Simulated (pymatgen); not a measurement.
# X-ray powder lines of TiBrO

TiBrO is orthorhombic, space group Pmmn (No. 59). The X-ray powder pattern was calculated from the crystal structure from 1° to 30° for X-rays of 0.7293 Å (kinematic theory, neutral, spherical atoms, the atoms at rest). Lines under 0.5 % of the strongest are left out.

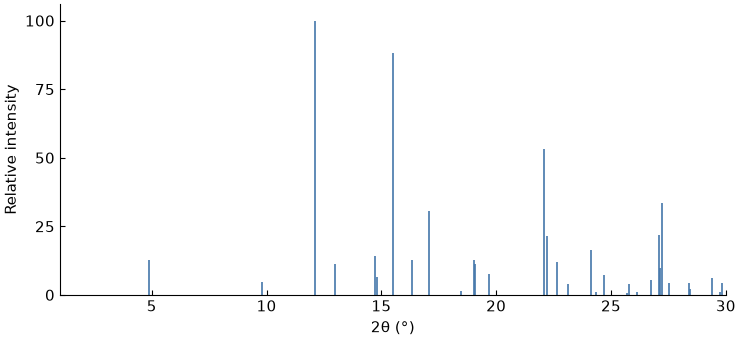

**Where would the line at 15.53° stand with Cu Kα radiation (1.54184 Å)?** The spacing stays at 2.700 Å, so sin θ = 1.54184 / (2 × 2.700) = 0.2855 and 2θ = 33.2°.

**What d belongs to the highest line, at 2θ = 12.10°?** d = λ / (2 sin θ) = 0.7293 / (2 × sin 6.050°) = 3.460 Å; the planes are (011).

Run time: 1.2 s on 1 thread of Arm Neoverse V2, shared host (pymatgen, X-ray powder pattern, TiBrO).
